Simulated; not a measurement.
# LiF (Griceite, Fm-3m) under biaxial strain in the (001) plane, part 3 of 3

Wanted: the shifts of the zone-centre modes of LiF (Griceite, Fm-3m) with strain.

DFT LDA, scalar-relativistic, plane waves, PAW; PAW set soft_1.

So far, highest optical mode at the zone centre (no LO-TO term) (cm⁻¹): step 5 (modes at rest) 339; step 7 (strain 4 %) 425.

## 9. Zone-centre modes of the member: biaxial strain of -4 % in the (001) plane

The zone-centre modes follow for biaxial strain of -4 % in the (001) plane, with the response to a field.

File input.yaml:

```yaml
crystal:
  lattice:
    - [0.0, 1.8754808857, 2.0100553544]
    - [1.8754808857, 0.0, 2.0100553544]
    - [1.8754808857, 1.8754808857, 0.0]
  atoms:
    - { symbol: Li, position: [0.0, 0.0, 0.0] }
    - { symbol: F, position: [0.5, 0.5, 0.5] }
kpoints:
  mp_grid: { grid: [12, 12, 12] }
hamiltonian:
  xc: lda
  pseudopotentials: { kind: paw, paw: { folder: soft_1 }, xc_functional: pbe }
scf:
  occupations: { method: fixed }
output:
  eigenvalues: true
phonons:
  method: dfpt
  dielectric: true
  rigid_motions: translations
```

Started as:

```
dft run input.yaml --threads 4 --pin off --max-ram 10240MiB --backend cpu --events-out ev --progress --plain --runs-dir out
```

Numbers of over 12 decimals in the logs are rounded to 6 here.

The program printed:

```text
[...]
Crystal: 2 atoms, lattice volume = 14.140 Å³
Basis set: ecut = 420 eV, 267 PW (Γ), exchange–correlation on 40×40×40 points (8 copies of the dense FFT grid, shifted against one another)
Bands: 9, of which v1, the nominal top of the filled ones, is band 5 counted from 1 (4 counted from 0)
Symmetry: 16 space group operations
k-points: 476 of 1728 (irreducible under 2 space group operations, time reversal used)
[...]
optical modes at Γ + LO–TO along q̂ = [1.0000, 0.0000, 0.0000]:
      ω (cm⁻¹)  modes    IR ((D/Å)²/amu)
[...]
optical modes at Γ + LO–TO along q̂ = [0.0000, 1.0000, 0.0000]:
      ω (cm⁻¹)  modes    IR ((D/Å)²/amu)
[...]
465.89      1             4.8435
        749.59      1             4.8435
  optical modes at Γ + LO–TO along q̂ = [0.0000, 0.0000, 1.0000]:
      ω (cm⁻¹)  modes    IR ((D/Å)²/amu)
        465.89      2             9.6869
        620.86      1             4.8534
[key lines of the parts left out:]
SCF converged after 7 iterations
Free energy (F): -998.671605 eV
Fermi energy:    1.895860 eV
```

It took 16 s on 4 threads of Arm Neoverse N1, shared host; peak memory 0.46 GiB.

This step gave:

```
sum-rule residual before enforcement                    : 3.80e-4 eV/Å²
miss of the charge sum rule                             : 5.43e-6 e
highest optical mode at the zone centre (no LO-TO term) : 465.9 cm⁻¹
lowest optical zone-centre mode                         : 216.2 cm⁻¹
mean high-frequency dielectric constant                 : 2.133
largest Born charge (third of the trace)                : 1.033 e
mean static dielectric constant                         : 9.599
top of the zone-centre spectrum with the field          : 749.6 cm⁻¹
```

Without the LO-TO term. Patterns of degenerate modes are one choice out of their space. The modes at Γ (shares of kinetic energy by element, %):

| mode | frequency (cm⁻¹) | symmetry | Li % | F % |
| --- | --- | --- | --- | --- |
| 1 | 0.0 | acoustic | 27 | 73 |
| 2 | 0.0 | acoustic | 27 | 73 |
| 3 | 0.0 | acoustic | 27 | 73 |
| 4 | 216.2 | A2u | 73 | 27 |
| 5 | 465.9 | Eu | 73 | 27 |
| 6 | 465.9 | Eu | 73 | 27 |

Transverse modes. Infrared lines, with heights relative to the strongest:

| position (cm⁻¹) | label | relative intensity |
| --- | --- | --- |
| 216 | A2u | 50 |
| 466 | Eu | 100 |

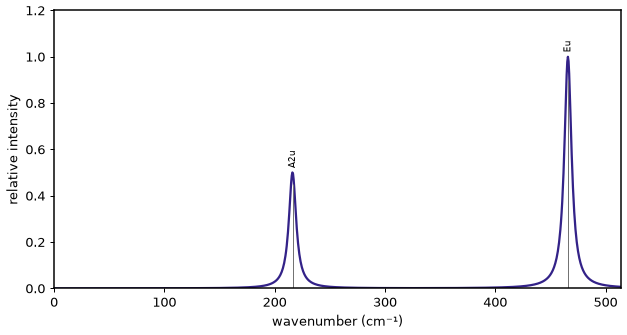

The infrared spectrum, broadened with Lorentzians of width 8 cm⁻¹; bars mark the lines.

Without the LO-TO term the lowest optical mode is real, 216 cm⁻¹, and the highest lies at 465.9 cm⁻¹.

Between step 5 and this run (strain -4 %) the value for the highest optical mode at the zone centre (no LO-TO term) moves from 339 cm⁻¹ to 466 cm⁻¹ (+37 %).

## 10. The series together

The members are set side by side, also those not shown above.

Stress is positive in compression; energies are extrapolated to zero smearing, and E0 is that at rest; the axis is the normal of the plane; the edges not held and the atoms are relaxed in each cell. State of the crystal along the series:

| strain (%) | in-plane stress (GPa) | free strain along [001] (%) | E - E0 (meV/atom) | gap on mesh (eV) | ε∞ along the axis | ε∞ across the axis, mean | ε0 along the axis | ε0 across the axis, mean | largest Born charge in size, a third of the trace (e) | top mode with the field, highest of q along x, y and z (cm⁻¹) |
| --- | --- | --- | --- | --- | --- | --- | --- | --- | --- | --- |
| -4 | 9.192 | 2.888 | 15.56 | 10.13 | 2.161 | 2.119 | 17.83 | 5.484 | 1.033 | 749.6 |
| -3 | 6.454 | 2.101 | 8.399 | 10.03 | 2.15 | 2.119 | 13.47 | 5.975 | 1.035 | 727.5 |
| -2 | 4.03 | 1.358 | 3.576 | 9.925 | 2.14 | 2.119 | 10.98 | 6.57 | 1.037 | 706.6 |
| -1 | 1.889 | 0.6537 | 0.8543 | 9.819 | 2.129 | 2.119 | 9.352 | 7.304 | 1.039 | 686.9 |
| 0 | -0.003897 | 0 | 0 | 9.709 | 2.118 | 2.118 | 8.227 | 8.227 | 1.04 | 668.2 |
| 1 | -1.662 | -0.6241 | 0.7815 | 9.557 | 2.107 | 2.117 | 7.384 | 9.417 | 1.042 | 679.1 |
| 2 | -3.111 | -1.217 | 3.032 | 9.404 | 2.097 | 2.116 | 6.733 | 11.01 | 1.043 | 689.7 |
| 3 | -4.372 | -1.78 | 6.559 | 9.251 | 2.087 | 2.114 | 6.215 | 13.22 | 1.044 | 699.9 |
| 4 | -5.466 | -2.314 | 11.22 | 9.098 | 2.076 | 2.112 | 5.794 | 16.52 | 1.046 | 709.9 |

Without the LO-TO term; optical modes are counted from below at rest and tracked from member to member by their patterns, and modes that stay within 0.3 cm⁻¹ of each other stand once; labels, where given, are those at rest; the edges not held and the atoms are relaxed in each cell. Optical modes along the series:

| strain (%) | optical mode 1 T1u, doublet (cm⁻¹) | optical mode 2 T1u, singlet (cm⁻¹) |
| --- | --- | --- |
| -4 | 465.9 | 216.2 |
| -3 | 433.2 | 253 |
| -2 | 401.3 | 284.9 |
| -1 | 369.9 | 313.5 |
| 0 | 339.1 | 339.1 |
| 1 | 308.5 | 362.8 |
| 2 | 278.1 | 384.9 |
| 3 | 247.3 | 405.5 |
| 4 | 215.9 | 425 |

Value and slope at zero strain of a cubic (a lower polynomial where under five rows exist) through the rows within 2 % of rest. Slopes at rest:

| mode | frequency (cm⁻¹) | shift per percent of strain (cm⁻¹) | shift per GPa of compressive stress (cm⁻¹) |
| --- | --- | --- | --- |
| optical mode 1 T1u, doublet | 339.1 | -30.68 | 17.31 |
| optical mode 2 T1u, singlet | 339.2 | 24.53 | -13.84 |

## 11. What came out

| Item | Value |
| --- | --- |
| members | 9 |
| highest optical mode at the zone centre (no LO-TO term), at rest | 339.1 cm⁻¹ |
| biaxial modulus in the (001) plane | 177 GPa |
| optical mode 1 T1u, doublet, shift per percent | -30.68 cm⁻¹ |
| optical mode 2 T1u, singlet, shift per percent | 24.53 cm⁻¹ |

What this shows: The stress changes by 1.77 GPa for each percent, a biaxial modulus of 177 GPa in the (001) plane. For each percent the free edge responds with -0.64 %. The strain lowers the symmetry: the level at 339.1 cm⁻¹ splits, into 465.9 and 216.2 cm⁻¹ at -4 %. The fastest shift in the table of slopes is -30.7 cm⁻¹ for each percent (optical mode 1 T1u, doublet), or 17.3 cm⁻¹ for each GPa of compressive stress. For small strain, the measured shift of a line that Raman or infrared light can see, divided by its slope, estimates the stress, if the state of stress is of this kind. For infrared-active modes these slopes hold for the transverse lines; longitudinal ones carry the field and shift otherwise. These are harmonic frequencies at zero temperature: anharmonic shifts, linewidths and thermal expansion are left out. The PAW files were made for PBE; the program adapts parts of them to the functional of the run, but their partial waves stay those of PBE, an approximation that was not tested in this session. Only the zone centre was solved, so an instability at another wavevector cannot show here.

[Logs are printed without paths, hosts, clocks, repeated set-up lines and the standing remarks that a program may print on its own settings, such as how far it seeks lower states.]

[Hosts, paths, dates, database ids (printed as entryN), source tags and the programs' standing remarks are cut or masked in the printed files.]
